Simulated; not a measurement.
## CuNi3: parallel and opposed starts

Does CuNi3 prefer parallel or opposed moments?

Method: LDA; plane-wave spin-polarised DFT, collinear, default PAW files, self-consistent single point.

## Step 1: Starting point

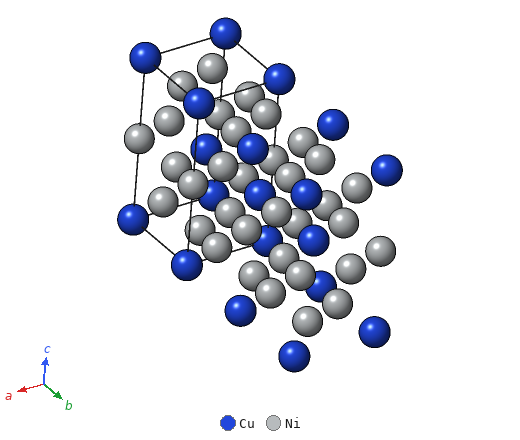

The cell as given, from a free direction (copper blue, nickel light grey). 1×3×1 cells are drawn. This picture shows the conventional cell, with its axes. Some periodic images of atoms are drawn too.

## Step 2: Order 1, typed as ferro +++

The first start has every moment pointing the same way.

Input file input.yaml:

```yaml
crystal:
  lattice:
    - [-1.75621184, 1.75621184, 3.46917857]
    - [1.75621184, -1.75621184, 3.46917857]
    - [1.75621184, 1.75621184, -3.46917857]
  atoms:
    - { symbol: Cu, position: [0.0, 0.0, 0.0] }
    - { symbol: Ni, position: [0.75, 0.25, 0.5], spin: 1.0 }
    - { symbol: Ni, position: [0.25, 0.75, 0.5], spin: 1.0 }
    - { symbol: Ni, position: [0.5, 0.5, 0.0], spin: 1.0 }
magnetization:
  spin_polarized: true
kpoints:
  mp_grid: { grid: [18, 18, 18] }
hamiltonian:
  xc: lda
scf:
  occupations: { method: fermi_dirac, width: 0.1 }
  lower_state_search: "off"
checkpoint:
  write: ground.run
  compress: false
  write_wavefunctions: false
  write_every: 100000
```

On the command line:

```bash
$ dft run input.yaml --threads 2 --pin off --max-ram 5120MiB --backend cpu --events-out ev --progress --plain --runs-dir out
```

Numbers of over 12 decimals in the logs are rounded to 6 here.

What it wrote:

```text
Engine: dft, aarch64-unknown-linux-gnu
Pseudopotentials: kind: paw
Pseudopotential: Cu, paw, valence charge 19, recommended cutoff 420 eV (normal), Cu.paw
Pseudopotential: Ni, paw, valence charge 18, recommended cutoff 420 eV (normal), Ni.paw
Functional definition: SPW92
  exchange = slater_x
  correlation = pw_c
Crystal: 4 atoms, lattice volume = 42.800 Å³
Basis set: ecut = 420 eV, 819 PW (Γ)
Bands: 46, of which v1, the nominal top of the filled ones, is band 37 counted from 1 (36 counted from 0)
Symmetry: 16 space group operations
Space group: I4/mmm (ITA 139), of the structure as read, at distance tolerance 3.5e-5 Å
Magnetic group: BNS 139.531 (UNI 1191), of the structure as read, at distance tolerance 3.5e-5 Å
k-points: 480 of 5832
Non-local potential: Cu, projectors of the file, l = 0: 3, l = 1: 2, l = 2: 3, l = 3: 1
Non-local potential: Ni, projectors of the file, l = 0: 3, l = 1: 2, l = 2: 3, l = 3: 1
PAW form: soft (Blöchl's): semilocal exchange-correlation on the pseudo side does not see the compensation charge
PAW frozen core: Cu, regenerated for the run's functional, and the local potential with it (the file was generated under x = pbe(κ = 0.804, μ = 0.219515), c = pbe(β = 0.066725))
PAW frozen core: Ni, regenerated for the run's functional, and the local potential with it (the file was generated under x = pbe(κ = 0.804, μ = 0.219515), c = pbe(β = 0.066725))
PAW one-centre angular grid: Cu, 590 points (default); XC on 64 Gauss nodes
PAW one-centre angular grid: Ni, 590 points (default); XC on 64 Gauss nodes
Initial density: superposition of atomic densities (chi_scale 0.1, normalization cell)
Starting moments: Σ|m| = 3 μB on 3 of 4 sites
Initial wavefunctions: pseudopotential atomic-orbital guess
Functional: x = slater, c = lda
SCF iter   1: F=—  HF=-23885.803465 eV  |F-HF|=—  |Δ(HF+E_count)|=         —  Δρ=4.47e-1 (↑3.34e-1 ↓4.47e-1)  dr2=2.10e2  dr2_m=4.32e0  M=0.609 μB ∫|m|=0.699 μB  β_m=0.30  ethr=3.10e-3  ⟨swp⟩=4.8  Hψ=135758  notcnv=0  defer=842
preconditioner: auto → Kerker (q_TF=auto, 2.982 Å⁻¹)  [metal: Δε(μ)=0.000 eV  Ē_g=10.461 eV  σ=0.100 eV  W_gap=0.00  n_scr=14 (ndim 8)  ℏωp=36.3 eV  f_vac=0.000  D(μ)=7.66/eV (n_scr^D=130)]
spin=Collinear: Kerker preconditioning applied to the charge; magnetization (m = ρ↑ − ρ↓) channel mixes plain (no charge-response kernel on spin).
SCF iter   2: F=—  HF=-23888.706556 eV  |F-HF|=—  |Δ(HF+E_count)|=    2.90e0  Δρ=2.19e-1 (↑2.08e-1 ↓2.19e-1)  dr2=4.15e1  dr2_m=4.92e-2  M=1.894 μB ∫|m|=2.003 μB  β_m=0.30  ethr=3.10e-3  ⟨swp⟩=4.0  Hψ=139553  notcnv=0  defer=1893
SCF iter   3: F=—  HF=-23876.469737 eV  |F-HF|=—  |Δ(HF+E_count)|=    1.22e1  Δρ=7.22e-2 (↑6.96e-2 ↓7.22e-2)  dr2=4.00e0  dr2_m=3.68e-2  M=1.690 μB ∫|m|=1.831 μB  β_m=0.30  ethr=3.10e-3  ⟨swp⟩=3.0  Hψ=119881  notcnv=0  defer=1973
SCF iter   4: F=—  HF=-23875.645025 eV  |F-HF|=—  |Δ(HF+E_count)|=   8.25e-1  Δρ=1.81e-2 (↑1.50e-2 ↓1.81e-2)  dr2=1.25e-1  dr2_m=6.72e-2  M=1.553 μB ∫|m|=1.705 μB  β_m=0.30  ethr=3.10e-3  ⟨swp⟩=2.4  Hψ=94396  notcnv=0  defer=2237
SCF iter   5: F=—  HF=-23875.744509 eV  |F-HF|=—  |Δ(HF+E_count)|=   9.95e-2  Δρ=2.06e-2 (↑9.89e-3 ↓2.06e-2)  dr2=2.27e-1  dr2_m=5.13e-2  M=1.509 μB ∫|m|=1.671 μB  β_m=0.30  ethr=1.71e-4  ⟨swp⟩=2.0  Hψ=92871  notcnv=0  defer=2290
SCF iter   6: F=—  HF=-23875.753360 eV  |F-HF|=—  |Δ(HF+E_count)|=   8.85e-3  Δρ=1.11e-2 (↑6.54e-3 ↓1.11e-2)  dr2=3.33e-2  dr2_m=2.72e-2  M=1.485 μB ∫|m|=1.650 μB  β_m=0.30  ethr=1.71e-4  ⟨swp⟩=2.0  Hψ=46615  notcnv=0  defer=2290
SCF iter   7: F=—  HF=-23875.785064 eV  |F-HF|=—  |Δ(HF+E_count)|=   3.17e-2  Δρ=1.09e-2 (↑1.09e-2 ↓1.03e-2)  dr2=9.03e-2  dr2_m=1.19e-2  M=1.483 μB ∫|m|=1.651 μB  β_m=1.00  ethr=4.56e-5  ⟨swp⟩=2.0  Hψ=82789  notcnv=0  defer=2290
SCF iter   8: F=—  HF=-23875.774486 eV  |F-HF|=—  |Δ(HF+E_count)|=   1.06e-2  Δρ=4.78e-3 (↑4.78e-3 ↓3.66e-3)  dr2=1.43e-2  dr2_m=1.02e-3  M=1.445 μB ∫|m|=1.627 μB  β_m=0.30  ethr=4.56e-5  ⟨swp⟩=1.0  Hψ=51654  notcnv=0  defer=2287
SCF iter   9: F=—  HF=-23875.770872 eV  |F-HF|=—  |Δ(HF+E_count)|=   3.61e-3  Δρ=5.81e-3 (↑3.33e-3 ↓5.81e-3)  dr2=1.97e-2  dr2_m=2.38e-3  M=1.425 μB ∫|m|=1.604 μB  β_m=0.30  ethr=1.96e-5  ⟨swp⟩=2.1  Hψ=55252  notcnv=0  defer=2287
Mixer restart at iter 9: flushing history
spin-set hold released at iteration 9 (site moments contracting): the magnetisation degrees of freedom join the quasi-Newton model from the next iteration; the mixer history was flushed
[...]
SCF iter  14: F=—  HF=-23875.773403 eV  |F-HF|=—  |Δ(HF+E_count)|=   1.08e-3  Δρ=1.87e-3 (↑1.10e-3 ↓1.87e-3)  dr2=1.72e-3  dr2_m=1.93e-4  M=1.346 μB ∫|m|=1.505 μB  β_m=0.57  ethr=1.51e-6  ⟨swp⟩=2.0  Hψ=63141  notcnv=0  defer=2287
SCF iter  15: F=—  HF=-23875.772997 eV  |F-HF|=—  |Δ(HF+E_count)|=   4.07e-4  Δρ=4.01e-4 (↑4.01e-4 ↓1.70e-4)  dr2=9.40e-5  dr2_m=1.41e-5  M=1.340 μB ∫|m|=1.498 μB  β_m=0.60  ethr=1.51e-6  ⟨swp⟩=2.0  Hψ=78640  notcnv=0  defer=2287
SCF iter  16: F=—  HF=-23875.773056 eV  |F-HF|=—  |Δ(HF+E_count)|=   5.95e-5  Δρ=1.88e-4 (↑9.65e-5 ↓1.88e-4)  dr2=6.71e-6  dr2_m=5.37e-6  M=1.332 μB ∫|m|=1.488 μB  β_m=0.80  ethr=1.29e-7  ⟨swp⟩=2.0  Hψ=58524  notcnv=0  defer=2287
SCF iter  17: F=—  HF=-23875.773070 eV  |F-HF|=—  |Δ(HF+E_count)|=   1.37e-5  Δρ=5.85e-5 (↑4.15e-5 ↓5.85e-5)  dr2=1.94e-6  dr2_m=1.34e-7  M=1.329 μB ∫|m|=1.483 μB  β_m=0.90  ethr=9.19e-9  ⟨swp⟩=2.0  Hψ=77069  notcnv=0  defer=2287
SCF iter  18: F=—  HF=-23875.773070 eV  |F-HF|=—  |Δ(HF+E_count)|=   9.69e-8  Δρ=2.87e-5 (↑1.85e-5 ↓2.87e-5)  dr2=6.95e-7  dr2_m=2.49e-8  M=1.330 μB ∫|m|=1.484 μB  β_m=0.95  ethr=2.65e-9  ⟨swp⟩=2.1  Hψ=56200  notcnv=0  defer=2287
iter 19 did not close the SCF: its close was put off for a magnetic moment that had not settled (scf_convergence_deferred on its scf_iter line)
SCF iter  19: F=-23875.773070 eV  HF=-23875.773070 eV  |F-HF|=6.05e-8  |Δ(HF+E_count)|=   7.02e-8  Δρ=1.03e-5 (↑3.00e-6 ↓1.03e-5)  dr2=5.53e-8  dr2_m=5.81e-9  M=1.329 μB ∫|m|=1.484 μB  β_m=0.83  ethr=1.37e-10  ⟨swp⟩=2.0  Hψ=120267  notcnv=0
iter 20 met the thresholds in force, and the SCF goes on: an eigenvalue changes by 0.96 meV, over its tolerance of 0.50 meV (output.eigenvalues, Limitations)
SCF iter  20: F=-23875.773070 eV  HF=-23875.773070 eV  |F-HF|=2.38e-8  |Δ(HF+E_count)|=   3.33e-9  Δρ=5.45e-6 (↑4.10e-6 ↓5.45e-6)  dr2=2.56e-8  dr2_m=2.09e-10  M=1.329 μB ∫|m|=1.484 μB  β_m=0.86  ethr=7.57e-11  ⟨swp⟩=1.1  Hψ=106818  notcnv=0
SCF iter  21: F=-23875.773070 eV  HF=-23875.773070 eV  |F-HF|=1.29e-8  |Δ(HF+E_count)|=   1.44e-9  Δρ=4.66e-6 (↑1.93e-6 ↓4.66e-6)  dr2=1.29e-8  dr2_m=8.52e-10  M=1.329 μB ∫|m|=1.484 μB  ethr=3.51e-11  ⟨swp⟩=1.3  Hψ=90711  notcnv=0
SCF 1 converged in 21 iterations: F = -23875.773070 eV  dr2 = 1.29e-8
  greatest PAW one-centre occupation: 1.002 electrons in one spin orbital (limit 2), on the Ni atom at site 2 (counted from 0), in its partial waves of l = 1
SCF converged after 21 iterations
an eigenvalue changed by more than its tolerance at an iteration that met the thresholds in force, so the SCF went on 1 time: the last check found none over its tolerance
Magnetization: 1.3294 μB (37.1647 up, 35.8353 down)
Absolute magnetization: 1.4857 μB (∫|ρ↑−ρ↓|, with the PAW one-centre terms)
Spin contamination: 0.0121 ħ² per cell (⟨S²⟩ above its minimum at these occupations)
Per-site moments (μB) at R_I (Å): [(0.023000, 1.018222), (0.450862, 1.018222), (0.450862, 1.018222), (0.465826, 1.018222)]
Free energy (F): -23875.773070 eV
Harris-Foulkes:  -23875.773070 eV  (|F-HF|=1.29e-8)
Internal energy: -23875.589132 eV  (E = F + TS)
E sigma→0 (E₀):  -23875.681101 eV
Entropy (-TS):   -0.183938 eV (-45.984 meV/atom)
Fermi energy:    18.054891 eV
--- Per-component energies (eV) ---
  E_band       = -1170.194264
  E_kinetic    = 1152.345434
  E_local      = -14115.236725  (includes V_loc(G=0)·N_el)
  E_nonlocal   = 2309.207915
  E_hartree    = 5977.603023
  E_xc         = -344.166760
  E_vxc        = -445.769781  (∫ρ·V_xc dr)
  E_paw        = -6281.114661  (= ΣΔE_a)
  E_vpaw       = -2025.940977  (= ΣTr[D̂ρ^β])
  E_aug_tail   = 0.001614  (compensation charges beyond the density's cutoff)
  E_ewald      = -12575.980995
  E_core_change = 1.752021  (= ΣΔE_core)
  E_smearing   = -0.183938  (= −TS)
  E_closure    = 0.000000  (closes the sum)
  Σ components = -23875.773070   (vs F -23875.773070, Δ=0.00e0)
```

Run time: 87 s. Hardware: 2 threads of Arm Neoverse V2, shared host; peak memory 1.3 GiB.

Site moment by atom:

```
atom  site moment (μB)
 Cu1             0.023
 Ni2             0.451
 Ni3             0.451
 Ni4             0.466
```

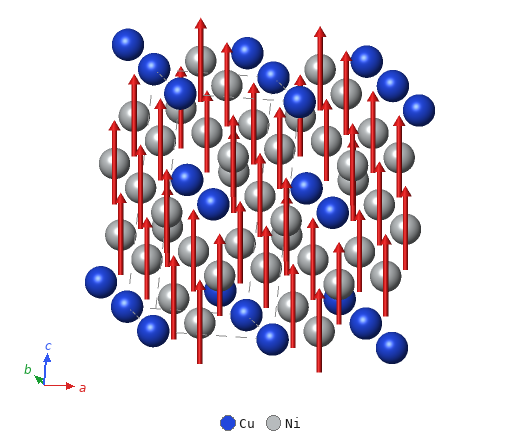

Site moment as arrows, the longest 0.466 μB. Up and down stand for the sign. Arrows give size and sign along the axis of quantisation, drawn up and down the page. 2×2×1 conventional cells are drawn. Some periodic images of atoms are drawn too.

The run ends ferromagnetic, with moments up to 0.466 μB.

## Step 3: Start 2: antiferro q=(0,1/2,0) +−+−+−

Wavevectors q are in fractions of the reciprocal vectors of the first cell as typed.

Opposed moments come next; the k mesh has the same density, so that energies compare.

This order needs a doubled cell of 8 atoms.

input.yaml, the sections that differ from step 2:

```yaml
crystal:
  lattice:
    - [-1.75621184, 1.75621184, 3.46917857]
    - [3.51242368, -3.51242368, 6.93835714]
    - [1.75621184, 1.75621184, -3.46917857]
  atoms:
    - { symbol: Cu, position: [0.0, 0.0, 0.0] }
    - { symbol: Cu, position: [0.0, 0.5, 0.0] }
    - { symbol: Ni, position: [0.75, 0.125, 0.5], spin: 1.0 }
    - { symbol: Ni, position: [0.75, 0.625, 0.5], spin: -1.0 }
    - { symbol: Ni, position: [0.25, 0.375, 0.5], spin: 1.0 }
    - { symbol: Ni, position: [0.25, 0.875, 0.5], spin: -1.0 }
    - { symbol: Ni, position: [0.5, 0.25, 0.0], spin: 1.0 }
    - { symbol: Ni, position: [0.5, 0.75, 0.0], spin: -1.0 }
kpoints:
  mp_grid: { grid: [18, 9, 18] }
# magnetization, hamiltonian, scf, checkpoint: as in step 2
```

What it wrote:

```text
Engine: dft, aarch64-unknown-linux-gnu
Pseudopotentials: kind: paw
Pseudopotential: Cu, paw, valence charge 19, recommended cutoff 420 eV (normal), Cu.paw
Pseudopotential: Ni, paw, valence charge 18, recommended cutoff 420 eV (normal), Ni.paw
Functional definition: SPW92
  exchange = slater_x
  correlation = pw_c
Crystal: 8 atoms, lattice volume = 85.599 Å³
Basis set: ecut = 420 eV, 1653 PW (Γ)
Bands: 92, of which v1, the nominal top of the filled ones, is band 73 counted from 1 (72 counted from 0)
Symmetry: 4 space group operations
Space group: C2/m (ITA 12), of the structure as read, at distance tolerance 4.4e-5 Å
Magnetic group: BNS 12.63 (UNI 70), of the structure as read, at distance tolerance 4.4e-5 Å
k-points: 775 of 2916
Non-local potential: Cu, projectors of the file, l = 0: 3, l = 1: 2, l = 2: 3, l = 3: 1
Non-local potential: Ni, projectors of the file, l = 0: 3, l = 1: 2, l = 2: 3, l = 3: 1
PAW form: soft (Blöchl's): semilocal exchange-correlation on the pseudo side does not see the compensation charge
PAW frozen core: Cu, regenerated for the run's functional, and the local potential with it (the file was generated under x = pbe(κ = 0.804, μ = 0.219515), c = pbe(β = 0.066725))
PAW frozen core: Ni, regenerated for the run's functional, and the local potential with it (the file was generated under x = pbe(κ = 0.804, μ = 0.219515), c = pbe(β = 0.066725))
PAW one-centre angular grid: Cu, 590 points (default); XC on 64 Gauss nodes
PAW one-centre angular grid: Ni, 590 points (default); XC on 64 Gauss nodes
Initial density: superposition of atomic densities (chi_scale 0.1, normalization cell)
Starting moments: Σ|m| = 6 μB on 6 of 8 sites
Starting magnetic order: antiferromagnet; a translation exchanges its spin sublattices: spin-degenerate at every k-point
Initial wavefunctions: pseudopotential atomic-orbital guess
Functional: x = slater, c = lda
SCF iter   1: F=—  HF=-47771.443367 eV  |F-HF|=—  |Δ(HF+E_count)|=         —  Δρ=3.94e-1 (↑3.94e-1 ↓3.94e-1)  dr2=4.21e2  dr2_m=8.22e0  M=0.000 μB ∫|m|=0.854 μB  β_m=0.30  ethr=1.00e-1  ⟨swp⟩=5.3  Hψ=206357  notcnv=0
preconditioner: auto → Kerker (q_TF=auto, 2.982 Å⁻¹)  [metal: Δε(μ)=0.000 eV  Ē_g=10.421 eV  σ=0.100 eV  W_gap=0.00  n_scr=30 (ndim 8)  ℏωp=36.3 eV  f_vac=0.000  D(μ)=15.64/eV (n_scr^D=266)]
spin=Collinear: Kerker preconditioning applied to the charge; magnetization (m = ρ↑ − ρ↓) channel mixes plain (no charge-response kernel on spin).
SCF iter   2: F=—  HF=-47777.159260 eV  |F-HF|=—  |Δ(HF+E_count)|=    5.72e0  Δρ=2.12e-1 (↑2.12e-1 ↓2.12e-1)  dr2=8.17e1  dr2_m=2.47e-1  M=0.000 μB ∫|m|=3.280 μB  β_m=0.30  ethr=1.00e-1  ⟨swp⟩=3.8  Hψ=166860  notcnv=0  defer=19
iter 3 solved again at ethr=5.59e-3 eV; its pass at ethr=5.60e-2 eV (dr2=8.16e0 eV) is discarded
SCF iter   3: F=—  HF=-47752.769917 eV  |F-HF|=—  |Δ(HF+E_count)|=    2.44e1  Δρ=7.34e-2 (↑7.34e-2 ↓7.34e-2)  dr2=8.01e0  dr2_m=3.43e-1  M=0.000 μB ∫|m|=2.843 μB  β_m=0.30  ethr=5.59e-3  ⟨swp⟩=2.5  Hψ=295762  notcnv=0  defer=43
SCF iter   4: F=—  HF=-47751.160243 eV  |F-HF|=—  |Δ(HF+E_count)|=    1.61e0  Δρ=2.41e-2 (↑2.41e-2 ↓2.41e-2)  dr2=2.89e-1  dr2_m=3.82e-1  M=0.000 μB ∫|m|=2.514 μB  β_m=0.30  ethr=5.48e-3  ⟨swp⟩=3.6  Hψ=167280  notcnv=0  defer=75
SCF iter   5: F=—  HF=-47751.364803 eV  |F-HF|=—  |Δ(HF+E_count)|=   2.05e-1  Δρ=2.11e-2 (↑2.11e-2 ↓2.11e-2)  dr2=2.71e-1  dr2_m=2.92e-1  M=0.000 μB ∫|m|=2.353 μB  β_m=0.30  ethr=1.98e-4  ⟨swp⟩=3.8  Hψ=181510  notcnv=0  defer=252
SCF iter   6: F=—  HF=-47751.402511 eV  |F-HF|=—  |Δ(HF+E_count)|=   3.77e-2  Δρ=1.66e-2 (↑1.66e-2 ↓1.66e-2)  dr2=3.63e-2  dr2_m=2.07e-1  M=0.000 μB ∫|m|=2.240 μB  β_m=0.30  ethr=1.86e-4  ⟨swp⟩=2.2  Hψ=140685  notcnv=0  defer=87
SCF iter   7: F=—  HF=-47751.471667 eV  |F-HF|=—  |Δ(HF+E_count)|=   6.92e-2  Δρ=1.64e-2 (↑1.64e-2 ↓1.64e-2)  dr2=1.72e-1  dr2_m=1.50e-1  M=0.000 μB ∫|m|=2.138 μB  β_m=0.30  ethr=2.48e-5  ⟨swp⟩=3.4  Hψ=174805  notcnv=0  defer=119
SCF iter   8: F=—  HF=-47751.457848 eV  |F-HF|=—  |Δ(HF+E_count)|=   1.38e-2  Δρ=1.32e-2 (↑1.32e-2 ↓1.32e-2)  dr2=2.81e-2  dr2_m=1.25e-1  M=0.000 μB ∫|m|=2.014 μB  β_m=0.30  ethr=2.48e-5  ⟨swp⟩=2.1  Hψ=130151  notcnv=0  defer=61
SCF iter   9: F=—  HF=-47751.456930 eV  |F-HF|=—  |Δ(HF+E_count)|=   9.18e-4  Δρ=1.30e-2 (↑1.30e-2 ↓1.30e-2)  dr2=7.13e-2  dr2_m=1.07e-1  M=0.000 μB ∫|m|=1.892 μB  β_m=0.30  ethr=1.92e-5  ⟨swp⟩=3.1  Hψ=152046  notcnv=0  defer=41
SCF iter  10: F=—  HF=-47751.465146 eV  |F-HF|=—  |Δ(HF+E_count)|=   8.22e-3  Δρ=1.15e-2 (↑1.15e-2 ↓1.15e-2)  dr2=4.53e-2  dr2_m=8.75e-2  M=0.000 μB ∫|m|=1.792 μB  β_m=0.30  ethr=1.92e-5  ⟨swp⟩=2.0  Hψ=129864  notcnv=0  defer=20
Mixer restart at iter 10: flushing history
spin-set hold released at iteration 10 (site moments contracting): the magnetisation degrees of freedom join the quasi-Newton model from the next iteration; the mixer history was flushed
SCF iter  11: F=—  HF=-47751.470955 eV  |F-HF|=—  |Δ(HF+E_count)|=   5.81e-3  Δρ=9.51e-3 (↑9.51e-3 ↓9.51e-3)  dr2=4.01e-3  dr2_m=6.96e-2  M=0.000 μB ∫|m|=1.707 μB  β_m=0.65  ethr=1.92e-5  ⟨swp⟩=3.0  Hψ=133265  notcnv=0  defer=8
SCF iter  12: F=—  HF=-47751.505421 eV  |F-HF|=—  |Δ(HF+E_count)|=   3.45e-2  Δρ=1.35e-2 (↑1.35e-2 ↓1.35e-2)  dr2=2.96e-1  dr2_m=5.10e-2  M=0.000 μB ∫|m|=1.432 μB  β_m=0.20  ethr=2.74e-6  ⟨swp⟩=4.0  Hψ=222819  notcnv=0  defer=7  recentre
SCF iter  13: F=—  HF=-47751.485963 eV  |F-HF|=—  |Δ(HF+E_count)|=   1.95e-2  Δρ=1.08e-2 (↑1.08e-2 ↓1.08e-2)  dr2=1.54e-1  dr2_m=4.65e-2  M=0.000 μB ∫|m|=1.515 μB  β_m=0.29  ethr=2.74e-6  ⟨swp⟩=4.0  Hψ=225073  notcnv=0  defer=1
Error: SIGTERM received: cancelled by the caller after 13 completed SCF iterations
```

Wall time 4.7 min (2 threads); peak memory 4.3 GiB.

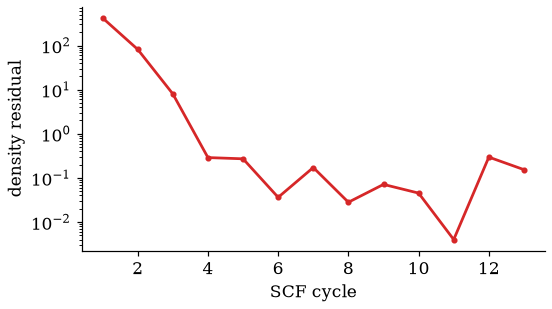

Residual by cycle in this run.

The run was cut off at its time limit.

After 13 cycles the residual stands at 0.15.

The program's message: “Error: SIGTERM received: cancelled by the caller after 13 completed SCF iterations”

## Step 4: Run 3 (antiferro q=(1/2,1/2,1/2) +−−++−)

A self-consistent run from these starting moments shows which magnetic state they lead to.

This order needs a doubled cell of 8 atoms.

input.yaml, the sections that differ from step 3:

```yaml
crystal:
  lattice:
    - [-3.51242368, 3.51242368, 6.93835714]
    - [0.0, 0.0, 6.93835714]
    - [0.0, 3.51242368, 0.0]
  atoms:
    - { symbol: Cu, position: [0.0, 0.0, 0.0] }
    - { symbol: Cu, position: [0.5, 0.0, 0.0] }
    - { symbol: Ni, position: [0.0, 0.25, 0.5], spin: 1.0 }
    - { symbol: Ni, position: [0.5, 0.25, 0.5], spin: -1.0 }
    - { symbol: Ni, position: [0.5, 0.75, 0.5], spin: -1.0 }
    - { symbol: Ni, position: [0.0, 0.75, 0.5], spin: 1.0 }
    - { symbol: Ni, position: [0.0, 0.5, 0.0], spin: 1.0 }
    - { symbol: Ni, position: [0.5, 0.5, 0.0], spin: -1.0 }
kpoints:
  mp_grid: { grid: [9, 18, 18] }
# magnetization, hamiltonian, scf, checkpoint: as in step 3
```

What it wrote:

```text
[...]
Free energy (F): -47751.501316 eV
[...]
Internal energy: -47751.023985 eV  (E = F + TS)
E sigma→0 (E₀):  -47751.262651 eV
Entropy (-TS):   -0.477331 eV (-59.666 meV/atom)
Fermi energy:    17.994694 eV
[...]
[key lines of the parts left out:]
SCF converged after 25 iterations
Magnetization: 0.0000 μB (73.0000 up, 73.0000 down)
```

The job ended after 3.9 min (2 threads; peak memory 3.7 GiB; 7.7 min of CPU time).

The site moment vanishes on all atoms.

The run ends non-magnetic by the rule used here (no moment over 0.15 μB; the largest is 0.000), 5.60 meV an atom above the first run in free energy.

(Continued in part 2 of 2.)

[Logs and program files are shortened in this print: banners, set-up blocks, solver, clock and traceback lines can be left out without a mark of their own.]

[Logs are printed without paths, hosts, clocks, repeated set-up lines and the standing remarks that a program may print on its own settings, such as how far it seeks lower states.]

[Hosts, paths, dates, database ids (printed as entryN), source tags and the programs' standing remarks are cut or masked in the printed files.]

[Where a cell is said to come from a database of computed structures, the database is the Materials Project.]
